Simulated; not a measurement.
**Co2Ge: a trial structure relaxed**

Aim: relax Co2Ge from this start, structure listed in a database for this formula (P6_3/mmc, No. 194), and see where it ends.

Method: DFT r2SCAN, scalar-relativistic, plane waves, PAW.

1 further run of the same task is left out (it didn't finish).

## (1) The structure to begin with

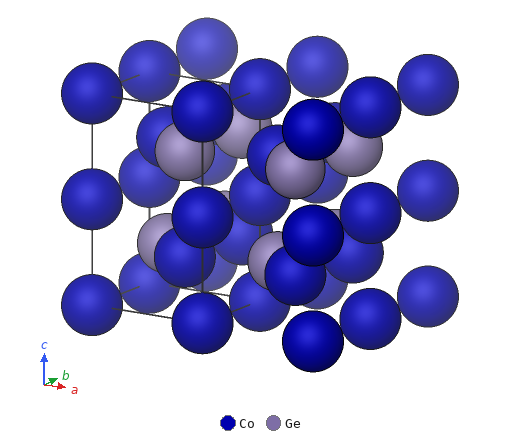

Start, viewed slightly off an axis; cobalt blue, germanium purple. 2×2×1 cells are drawn. Atoms on the faces are drawn again on the opposite ones.

As a file:

```
CELL_PARAMETERS angstrom
4.00528 0.00000 0.00000
-2.00264 3.46867 0.00000
0.00000 0.00000 5.01505
ATOMIC_POSITIONS crystal
Co 0.66667 0.33333 0.25000
Co 0.00000 0.00000 0.50000
Co 0.00000 0.00000 0.00000
Co 0.33333 0.66667 0.75000
Ge 0.33333 0.66667 0.25000
Ge 0.66667 0.33333 0.75000
```

## (2) Quick check of gap, pressure and forces

Contents of input.yaml:

```yaml
crystal:
  lattice:
    - [4.0052799007, 0.0, 0.0]
    - [-2.0026399504, 3.4686741433, 0.0]
    - [0.0, 0.0, 5.015049]
  atoms:
    - { symbol: Co, position: [0.66666667, 0.33333333, 0.25], spin: 3.0 }
    - { symbol: Co, position: [0.0, 0.0, 0.5], spin: 3.0 }
    - { symbol: Co, position: [0.0, 0.0, 0.0], spin: 3.0 }
    - { symbol: Co, position: [0.33333333, 0.66666667, 0.75], spin: 3.0 }
    - { symbol: Ge, position: [0.33333333, 0.66666667, 0.25] }
    - { symbol: Ge, position: [0.66666667, 0.33333333, 0.75] }
basis:
  ecutwfc: 500
kpoints:
  mp_grid: { grid: [6, 6, 4] }
hamiltonian:
  xc: r2scan
scf:
  occupations: { method: gaussian, width: 0.1 }
  lower_state_search: "off"
output:
  forces: true
  stress: true
  eigenvalues: true
  populations: true
magnetization:
  spin_polarized: true
```

On the command line:

```
dft run input.yaml --threads 4 --pin off --max-ram 10240MiB --backend cpu --events-out ev --progress --plain --runs-dir out
```

What it wrote:

```text
Warning: RAYON_NUM_THREADS=4 ignored (pool sized by the plan → 4); use --threads N
Engine: dft, x86_64-unknown-linux-gnu
Pseudopotentials: kind: paw
Pseudopotential: Co, paw, valence charge 17, recommended cutoff 500 eV (meta_gga), Co.paw
Pseudopotential: Ge, paw, valence charge 14, recommended cutoff 500 eV (meta_gga), Ge.paw
Functional definition: r2SCAN
  parameter k0 = 0.174
  parameter k1 = 0.065
  parameter a1 = 4.9479
  exchange = r2scan_x(k0 = k0, k1 = k1, a1 = a1)
  correlation = r2scan_c
Crystal: 6 atoms, lattice volume = 69.674 Å³
Basis set: ecut = 500 eV, 1813 PW (Γ), exchange–correlation on 120×120×160 points (64 copies of the dense FFT grid, shifted against one another)
Bands: 65, of which v1, the nominal top of the filled ones, is band 48 counted from 1 (47 counted from 0)
Symmetry: 24 space group operations
Space group: P63/mmc (ITA 194), of the structure as read, at distance tolerance 4.1e-5 Å
Magnetic group: BNS 194.263 (UNI 1493), of the structure as read, at distance tolerance 4.1e-5 Å
k-points: 21 of 144
Non-local potential: Co, projectors of the file, l = 0: 3, l = 1: 2, l = 2: 3, l = 3: 1
Non-local potential: Ge, projectors of the file, l = 0: 2, l = 1: 2, l = 2: 3, l = 3: 1
PAW form: soft (Blöchl's): semilocal exchange-correlation on the pseudo side does not see the compensation charge
PAW frozen core: Co, regenerated for the run's functional (the file was generated under x = pbe(κ = 0.804, μ = 0.2195149727645171), c = pbe(β = 0.06672455060314922))
PAW frozen core: Ge, regenerated for the run's functional (the file was generated under x = pbe(κ = 0.804, μ = 0.2195149727645171), c = pbe(β = 0.06672455060314922))
PAW one-centre angular grid: Co, 590 points (default); XC on 160 Gauss nodes
PAW one-centre angular grid: Ge, 590 points (default); XC on 160 Gauss nodes
Initial density: superposition of atomic densities (chi_scale 0.1, normalization cell)
Starting moments: Σ|m| = 12 μB on 4 of 6 sites
Initial wavefunctions: pseudopotential atomic-orbital guess
Functional: x = r2scan, c = r2scan; τ floored in thin density (d = 2e-4 eV/Å³)
SCF iter   1: F=-29125.780876 eV  HF=-29129.307573 eV  |F-HF|=3.53e0  |Δ(HF+E_count)|=         —  Δρ=1.55e-1 (↑8.48e-2 ↓1.55e-1)  dr2=6.71e0  dr2_τ=1.66e-1  dr2_m=8.30e0  M=6.672 μB ∫|m|=7.547 μB  β_m=0.30  ethr=3.10e-3  ⟨swp⟩=5.5  Hψ=9346  notcnv=0  defer=10
preconditioner: auto → Kerker (q_TF=auto, 2.878 Å⁻¹)  [metal: Δε(μ)=0.006 eV  Ē_g=17.230 eV  σ=0.100 eV  W_gap=0.03  n_scr=22 (ndim 8)  ℏωp=35.6 eV  f_vac=0.000  D(μ)=9.29/eV (n_scr^D=132)]
spin=Collinear: Kerker preconditioning applied to the charge; magnetization (m = ρ↑ − ρ↓) channel mixes plain (no charge-response kernel on spin).
SCF iter   2: F=-29116.715889 eV  HF=-29129.666724 eV  |F-HF|=1.30e1  |Δ(HF+E_count)|=   3.59e-1  Δρ=1.73e-1 (↑1.09e-1 ↓1.73e-1)  dr2=1.63e1  dr2_τ=2.92e-1  dr2_m=8.82e0  M=6.756 μB ∫|m|=7.668 μB  β_m=0.30  ethr=3.10e-3  ⟨swp⟩=2.5  Hψ=4156  notcnv=0  defer=359  κ⁻¹=1.0e0(r=1)
SCF iter   3: F=-29130.231341 eV  HF=-29129.226504 eV  |F-HF|=1.00e0  |Δ(HF+E_count)|=   4.40e-1  Δρ=1.09e-1 (↑1.02e-1 ↓1.09e-1)  dr2=7.58e-1  dr2_τ=2.97e-1  dr2_m=6.93e0  M=6.913 μB ∫|m|=7.911 μB  β_m=0.76  ethr=3.10e-3  ⟨swp⟩=2.1  Hψ=3288  notcnv=0  defer=359
Mixer restart at iter 3: flushing history
spin-set hold released at iteration 3 (the charge has settled, or the pull on large starting moments outlasts its swing): the magnetisation degrees of freedom join the quasi-Newton model from the next iteration; the mixer history was flushed
SCF iter   4: F=-29130.295249 eV  HF=-29130.021193 eV  |F-HF|=2.74e-1  |Δ(HF+E_count)|=   7.95e-1  Δρ=5.60e-2 (↑4.35e-2 ↓5.60e-2)  dr2=9.74e-1  dr2_τ=3.89e-2  dr2_m=1.37e0  M=5.980 μB ∫|m|=7.320 μB  β_m=1.20  ethr=7.90e-4  ⟨swp⟩=2.3  Hψ=4634  notcnv=0  defer=351  κ⁻¹=1.0e0(r=1)
SCF iter   5: F=-29129.020271 eV  HF=-29130.177564 eV  |F-HF|=1.16e0  |Δ(HF+E_count)|=   1.56e-1  Δρ=6.58e-2 (↑9.51e-3 ↓6.58e-2)  dr2=2.72e0  dr2_τ=1.04e-2  dr2_m=7.17e-1  M=5.434 μB ∫|m|=6.977 μB  β_m=1.20  ethr=7.90e-4  ⟨swp⟩=2.4  Hψ=4274  notcnv=0  defer=351  κ⁻¹=4.0e-1(r=2)
SCF iter   6: F=-29131.106398 eV  HF=-29130.547929 eV  |F-HF|=5.58e-1  |Δ(HF+E_count)|=   3.70e-1  Δρ=1.26e-2 (↑1.01e-2 ↓1.26e-2)  dr2=2.54e-1  dr2_τ=5.69e-4  dr2_m=3.86e-2  M=5.245 μB ∫|m|=6.696 μB  β_m=1.20  ethr=7.90e-4  ⟨swp⟩=2.0  Hψ=3508  notcnv=0  defer=358  κ⁻¹=5.0e-3(r=3)
SCF iter   7: F=-29131.346499 eV  HF=-29131.195815 eV  |F-HF|=1.51e-1  |Δ(HF+E_count)|=   6.48e-1  Δρ=8.99e-3 (↑8.99e-3 ↓7.87e-3)  dr2=6.58e-2  dr2_τ=1.00e-3  dr2_m=3.15e-2  M=4.846 μB ∫|m|=6.010 μB  β_m=1.20  ethr=2.64e-4  ⟨swp⟩=2.2  Hψ=5036  notcnv=0  defer=357  κ⁻¹=1.2e-3(r=4)
SCF iter   8: F=-29131.429188 eV  HF=-29131.415561 eV  |F-HF|=1.36e-2  |Δ(HF+E_count)|=   2.20e-1  Δρ=5.86e-3 (↑4.11e-3 ↓5.86e-3)  dr2=2.41e-2  dr2_τ=4.72e-4  dr2_m=4.63e-3  M=4.557 μB ∫|m|=5.346 μB  β_m=1.20  ethr=6.85e-5  ⟨swp⟩=2.0  Hψ=5289  notcnv=0  defer=357  κ⁻¹=6.0e-4(r=5)
SCF iter   9: F=-29131.436494 eV  HF=-29131.429432 eV  |F-HF|=7.06e-3  |Δ(HF+E_count)|=   1.39e-2  Δρ=5.38e-3 (↑1.93e-3 ↓5.38e-3)  dr2=1.42e-2  dr2_τ=1.44e-4  dr2_m=5.52e-3  M=4.587 μB ∫|m|=5.356 μB  β_m=1.20  ethr=2.51e-5  ⟨swp⟩=1.7  Hψ=3188  notcnv=0  defer=355  κ⁻¹=1.9e-4(r=6)
SCF iter  10: F=-29131.447796 eV  HF=-29131.443688 eV  |F-HF|=4.11e-3  |Δ(HF+E_count)|=   1.43e-2  Δρ=3.51e-3 (↑1.85e-3 ↓3.51e-3)  dr2=6.50e-3  dr2_τ=5.02e-5  dr2_m=2.97e-3  M=4.578 μB ∫|m|=5.314 μB  β_m=1.20  ethr=1.48e-5  ⟨swp⟩=2.0  Hψ=3862  notcnv=0  defer=355  κ⁻¹=3.4e-5(r=7)
SCF iter  11: F=-29131.447691 eV  HF=-29131.450337 eV  |F-HF|=2.65e-3  |Δ(HF+E_count)|=   6.65e-3  Δρ=3.78e-3 (↑1.05e-3 ↓3.78e-3)  dr2=9.55e-3  dr2_τ=3.50e-5  dr2_m=2.74e-3  M=4.589 μB ∫|m|=5.325 μB  β_m=1.20  ethr=6.78e-6  ⟨swp⟩=2.3  Hψ=3674  notcnv=0  defer=355  κ⁻¹=1.1e-5(r=8)
SCF iter  12: F=-29131.449541 eV  HF=-29131.453325 eV  |F-HF|=3.78e-3  |Δ(HF+E_count)|=   2.99e-3  Δρ=3.46e-3 (↑7.70e-4 ↓3.46e-3)  dr2=8.57e-3  dr2_τ=2.87e-5  dr2_m=2.12e-3  M=4.603 μB ∫|m|=5.346 μB  β_m=1.20  ethr=6.78e-6  ⟨swp⟩=1.5  Hψ=2864  notcnv=0  defer=355  κ⁻¹=9.6e-6(r=8)
SCF iter  13: F=-29131.457270 eV  HF=-29131.456602 eV  |F-HF|=6.68e-4  |Δ(HF+E_count)|=   3.28e-3  Δρ=1.13e-3 (↑7.79e-4 ↓1.13e-3)  dr2=8.33e-4  dr2_τ=7.50e-6  dr2_m=3.60e-4  M=4.598 μB ∫|m|=5.316 μB  β_m=1.20  ethr=6.78e-6  ⟨swp⟩=2.0  Hψ=3294  notcnv=0  defer=355  κ⁻¹=4.7e-6(r=8)
SCF iter  14: F=-29131.458719 eV  HF=-29131.458518 eV  |F-HF|=2.01e-4  |Δ(HF+E_count)|=   1.92e-3  Δρ=9.99e-4 (↑7.18e-4 ↓9.99e-4)  dr2=7.39e-4  dr2_τ=7.49e-6  dr2_m=1.59e-4  M=4.604 μB ∫|m|=5.309 μB  β_m=1.20  ethr=8.68e-7  ⟨swp⟩=2.0  Hψ=4715  notcnv=0  defer=355  κ⁻¹=4.2e-5(r=8)
SCF iter  15: F=-29131.459414 eV  HF=-29131.459304 eV  |F-HF|=1.10e-4  |Δ(HF+E_count)|=   7.86e-4  Δρ=6.35e-4 (↑5.47e-4 ↓6.35e-4)  dr2=4.09e-4  dr2_τ=2.69e-6  dr2_m=5.23e-5  M=4.607 μB ∫|m|=5.309 μB  β_m=1.20  ethr=7.70e-7  ⟨swp⟩=2.0  Hψ=3455  notcnv=0  defer=355  κ⁻¹=4.5e-5(r=8)
SCF iter  16: F=-29131.460001 eV  HF=-29131.459886 eV  |F-HF|=1.14e-4  |Δ(HF+E_count)|=   5.83e-4  Δρ=4.11e-4 (↑2.67e-4 ↓4.11e-4)  dr2=1.24e-4  dr2_τ=1.23e-6  dr2_m=4.22e-6  M=4.610 μB ∫|m|=5.309 μB  β_m=1.20  ethr=4.26e-7  ⟨swp⟩=2.0  Hψ=4306  notcnv=0  defer=355  κ⁻¹=6.1e-5(r=8)
SCF iter  17: F=-29131.460187 eV  HF=-29131.460081 eV  |F-HF|=1.06e-4  |Δ(HF+E_count)|=   1.94e-4  Δρ=2.71e-4 (↑1.93e-4 ↓2.71e-4)  dr2=4.42e-5  dr2_τ=6.26e-7  dr2_m=1.91e-6  M=4.612 μB ∫|m|=5.310 μB  β_m=1.20  ethr=1.29e-7  ⟨swp⟩=2.0  Hψ=3904  notcnv=0  defer=355  κ⁻¹=1.9e-4(r=8)
SCF iter  18: F=-29131.460385 eV  HF=-29131.460335 eV  |F-HF|=4.98e-5  |Δ(HF+E_count)|=   2.54e-4  Δρ=1.63e-4 (↑1.13e-4 ↓1.63e-4)  dr2=1.17e-5  dr2_τ=2.86e-7  dr2_m=1.02e-6  M=4.613 μB ∫|m|=5.308 μB  β_m=1.20  ethr=4.60e-8  ⟨swp⟩=2.0  Hψ=4398  notcnv=0  defer=355  κ⁻¹=8.6e-5(r=8)
SCF iter  19: F=-29131.460481 eV  HF=-29131.460464 eV  |F-HF|=1.67e-5  |Δ(HF+E_count)|=   1.29e-4  Δρ=1.07e-4 (↑6.79e-5 ↓1.07e-4)  dr2=6.57e-6  dr2_τ=1.33e-7  dr2_m=3.42e-7  M=4.615 μB ∫|m|=5.308 μB  β_m=1.20  ethr=1.22e-8  ⟨swp⟩=2.3  Hψ=4466  notcnv=0  defer=355  κ⁻¹=3.9e-5(r=8)
SCF iter  20: F=-29131.460505 eV  HF=-29131.460492 eV  |F-HF|=1.36e-5  |Δ(HF+E_count)|=   2.75e-5  Δρ=7.30e-5 (↑5.92e-5 ↓7.30e-5)  dr2=2.07e-6  dr2_τ=8.60e-8  dr2_m=2.47e-7  M=4.615 μB ∫|m|=5.308 μB  β_m=1.20  ethr=6.84e-9  ⟨swp⟩=2.0  Hψ=3741  notcnv=0  defer=355  κ⁻¹=4.5e-5(r=8)
SCF iter  21: F=-29131.460528 eV  HF=-29131.460523 eV  |F-HF|=5.23e-6  |Δ(HF+E_count)|=   3.10e-5  Δρ=5.12e-5 (↑4.29e-5 ↓5.12e-5)  dr2=1.13e-6  dr2_τ=4.35e-8  dr2_m=9.18e-8  M=4.617 μB ∫|m|=5.309 μB  β_m=1.20  ethr=2.16e-9  ⟨swp⟩=2.3  Hψ=4419  notcnv=0  defer=355  κ⁻¹=1.5e-5(r=8)
SCF iter  22: F=-29131.460540 eV  HF=-29131.460540 eV  |F-HF|=2.03e-7  |Δ(HF+E_count)|=   1.67e-5  Δρ=3.80e-5 (↑1.71e-5 ↓3.80e-5)  dr2=8.96e-7  dr2_τ=8.43e-9  dr2_m=1.42e-7  M=4.618 μB ∫|m|=5.311 μB  β_m=1.20  ethr=1.17e-9  ⟨swp⟩=2.7  Hψ=4649  notcnv=0  defer=355  κ⁻¹=3.3e-5(r=8)
SCF iter  23: F=-29131.460540 eV  HF=-29131.460540 eV  |F-HF|=2.80e-7  |Δ(HF+E_count)|=   6.56e-7  Δρ=2.53e-5 (↑1.02e-5 ↓2.53e-5)  dr2=3.28e-7  dr2_τ=3.45e-9  dr2_m=7.91e-8  M=4.618 μB ∫|m|=5.311 μB  β_m=1.20  ethr=9.34e-10  ⟨swp⟩=2.0  Hψ=4407  notcnv=0  defer=355  κ⁻¹=7.2e-5(r=8)
SCF iter  24: F=-29131.460541 eV  HF=-29131.460541 eV  |F-HF|=1.34e-7  |Δ(HF+E_count)|=   7.99e-7  Δρ=1.40e-5 (↑7.38e-6 ↓1.40e-5)  dr2=9.60e-8  dr2_τ=1.74e-9  dr2_m=2.52e-8  M=4.618 μB ∫|m|=5.311 μB  β_m=1.20  ethr=1.04e-10  ⟨swp⟩=8.5  Hψ=14094  notcnv=0  κ⁻¹=2.2e-4(r=8)
SCF iter  25: F=-29131.460541 eV  HF=-29131.460541 eV  |F-HF|=2.49e-8  |Δ(HF+E_count)|=   3.52e-7  Δρ=4.06e-6 (↑2.86e-6 ↓4.06e-6)  dr2=1.21e-8  dr2_τ=1.81e-10  dr2_m=1.06e-9  M=4.618 μB ∫|m|=5.311 μB  ethr=1.00e-10  ⟨swp⟩=5.0  Hψ=10262  notcnv=0
SCF 1 converged in 25 iterations: F = -29131.460541 eV  dr2 = 1.21e-8
this state was not tested for a lower state beside it, because the mixer in use, unlike msr1, does not test its closes by its own steps (another_mixer; see scf.mixing.algorithm and scf.lower_state_search)
SCF converged after 25 iterations
Magnetization: 4.6184 μB (50.3092 up, 45.6908 down)
Absolute magnetization: 5.3105 μB (∫|ρ↑−ρ↓|, with the PAW one-centre terms)
Spin contamination: 0.1844 ħ² per cell (⟨S²⟩ above its minimum at these occupations)
Per-site moments (μB) at R_I (Å): [(0.7169602685362509, 0.9538853894038443), (1.7459067151715526, 1.03435385625), (1.7459067151715533, 1.03435385625), (0.7169602685362504, 0.9538853894038443), (-0.019395220727107147, 0.9538853894038443), (-0.019395220727106824, 0.9538853894038443)]
Free energy (F): -29131.460541 eV
Harris-Foulkes:  -29131.460541 eV  (|F-HF|=2.49e-8)
Internal energy: -29131.424047 eV  (E = F + TS)
E sigma→0 (E₀):  -29131.442294 eV
Entropy (-TS):   -0.036494 eV (-6.082 meV/atom)
Fermi energy:    18.177337 eV
--- Per-component energies (eV) ---
  E_band       = -1156.308955
  E_kinetic    = 2047.485684
  E_local      = -15353.335950  (includes V_loc(G=0)·N_el)
  E_nonlocal   = 2691.019793
  E_hartree    = 6580.907969
  E_xc         = -769.714548
  E_vxc        = -1057.632810  (∫ρ·V_xc dr)
  E_paw        = -10181.186028  (= ΣΔE_a)
  E_vpaw       = -2712.381056  (= ΣTr[D̂ρ^β])
  E_aug_tail   = 0.000167  (compensation charges beyond the density's cutoff)
  E_vtau       = 66.709907  (kinetic-family band-sum trace: ∫τ·v_τ [+ j·A + Jᵃ·Aᵃ] dr)
  E_ewald      = -14143.248777
  E_core_change = -3.352356  (= ΣΔE_core)
  E_smearing   = -0.036494  (= −TS)
  E_closure    = 0.000000  (closes the sum)
  Σ components = -29131.460541   (vs F -29131.460541, Δ=0.00e0)
--- Forces (eV/Å), atoms counted from 1 ---
  atom   1  Co     0.00000000     0.00000000    -0.00000000
  atom   2  Co    -0.00000000     0.00000000     0.00000000
  atom   3  Co     0.00000000    -0.00000000    -0.00000000
  atom   4  Co    -0.00000000    -0.00000000     0.00000000
  atom   5  Ge     0.00000000     0.00000000     0.00000000
  atom   6  Ge    -0.00000000    -0.00000000    -0.00000000
  max |Σ_I F_I| component: 4.63e-18 eV/Å
--- Stress (GPa, compression-positive) ---
        2.143013      -0.000000       0.000000
       -0.000000       2.143013      -0.000000
        0.000000      -0.000000      -4.455273
  P = ⅓ Tr σ = -0.0564 GPa (-0.564 kbar)
--- Band table (eV; the first three rows and the last of 42) ---
  k-point 0 ↑: bands = ["-82.0873", "-82.0713", "-80.5690", "-80.5685", "-44.1733", "-44.0201", "-43.8249", "-43.8249", "-43.8077", "-43.8077", "-42.5137", "-42.5059", "-42.4216", "-42.4216", "-42.4172", "-42.4172", "-7.2284", "-7.2194", "-7.1982", "-7.1982", "-7.1621", "-7.1621", "-7.1601", "-7.1601", "-7.1594", "-7.1594", "4.7392", "8.9946", "11.5497", "12.5400", "12.5400", "13.6266", "14.1229", "14.1229", "14.1407", "14.1407", "14.3919", "14.3919", "15.4770", "15.4770", "16.1814", "16.1814", "16.3965", "16.3965", "16.5917", "16.9482", "16.9482", "17.3152", "17.6185", "20.7825", "20.8828", "20.8828", "21.4358", "21.4358", "21.4537", "22.8080", "23.0592", "23.0592", "27.2238", "27.2238", "28.1066", "28.4426", "28.4426", "29.3124", "29.3124"]
  k-point 1 ↑: bands = ["-82.0850", "-82.0737", "-80.5689", "-80.5686", "-44.1509", "-44.0426", "-43.8223", "-43.8223", "-43.8102", "-43.8102", "-42.5127", "-42.5071", "-42.4209", "-42.4209", "-42.4178", "-42.4178", "-7.2248", "-7.2184", "-7.1948", "-7.1948", "-7.1730", "-7.1730", "-7.1574", "-7.1574", "-7.1542", "-7.1542", "5.1235", "7.8357", "12.5282", "12.6685", "12.6685", "13.6301", "13.6301", "13.8082", "14.1976", "14.1976", "14.4883", "14.4883", "15.7247", "15.7247", "16.1784", "16.1784", "16.1915", "16.4286", "16.4889", "16.4889", "16.8868", "16.8868", "19.1020", "20.5536", "20.9317", "21.0520", "21.0520", "21.7705", "21.7705", "22.5871", "22.5871", "23.8484", "25.0926", "25.0926", "26.9500", "27.8111", "30.5493", "30.5493", "31.1513"]
  k-point 2 ↑: bands = ["-82.0793", "-82.0793", "-80.5687", "-80.5687", "-44.0969", "-44.0969", "-43.8163", "-43.8163", "-43.8163", "-43.8163", "-42.5100", "-42.5100", "-42.4194", "-42.4194", "-42.4194", "-42.4194", "-7.2193", "-7.2193", "-7.1855", "-7.1855", "-7.1855", "-7.1855", "-7.1540", "-7.1540", "-7.1540", "-7.1540", "6.2270", "6.2270", "13.0478", "13.0478", "13.0478", "13.0478", "13.7003", "13.7003", "14.3527", "14.3527", "14.3527", "14.3527", "15.7867", "15.7867", "16.0536", "16.0536", "16.0536", "16.0536", "16.7097", "16.7097", "16.7097", "16.7097", "20.0209", "20.0209", "21.5722", "21.5722", "21.5722", "21.5722", "22.9306", "22.9306", "23.1421", "23.1421", "23.1421", "23.1421", "25.9326", "25.9326", "33.3804", "33.3804", "33.3804"]
  k-point 20 ↓: bands = ["-79.4733", "-79.4733", "-79.3634", "-79.3634", "-41.4144", "-41.4144", "-41.4078", "-41.4078", "-41.3144", "-41.3144", "-41.2289", "-41.2289", "-41.2284", "-41.2284", "-41.2032", "-41.2032", "-7.2191", "-7.2191", "-7.1884", "-7.1884", "-7.1829", "-7.1829", "-7.1704", "-7.1704", "-7.1674", "-7.1674", "8.1807", "8.1807", "11.4227", "11.4227", "12.2333", "12.2333", "14.8701", "14.8701", "15.9144", "15.9144", "16.1332", "16.1332", "16.6683", "16.6683", "16.9003", "16.9003", "17.7709", "17.7709", "18.0161", "18.0161", "18.2447", "18.2447", "18.3043", "18.3043", "19.3167", "19.3167", "24.3489", "24.3489", "25.1974", "25.1974", "26.9859", "26.9859", "27.7680", "27.7680", "28.5039", "28.5039", "28.8669", "28.8669", "35.7189"]
--- Löwdin populations: 6 sites ---
  site symbol       q [e]    m [muB]
     0     Co     16.6405     0.7093
     1     Co     16.4148     1.7080
     2     Co     16.4148     1.7080
     3     Co     16.6405     0.7093
     4     Ge     14.5940    -0.0412
     5     Ge     14.5940    -0.0412
  spilling = 0.007307 (of n_electrons = 96.000000)
```

Wall time 8.2 s (4 threads of Intel Xeon 6975P-C (Granite Rapids), shared host); peak memory 0.75 GiB.

Site by site:

```
atom  moment in the atom's sphere (μB)  Löwdin electrons
 Co1                              0.72             16.64
 Co2                              1.75             16.41
 Co3                              1.75             16.41
 Co4                              0.72             16.64
 Ge5                             -0.02             14.59
 Ge6                             -0.02             14.59
```

The Löwdin counts miss 0.70 of the 96 electrons, which the atomic orbitals do not span, so they are no charges.

Read-out: pressure -0.1 GPa, largest force 0.00 eV/Å, gap on this mesh none (metal). By this gap the next run takes a mesh of 12×12×8.

[end of part 1 of 2]
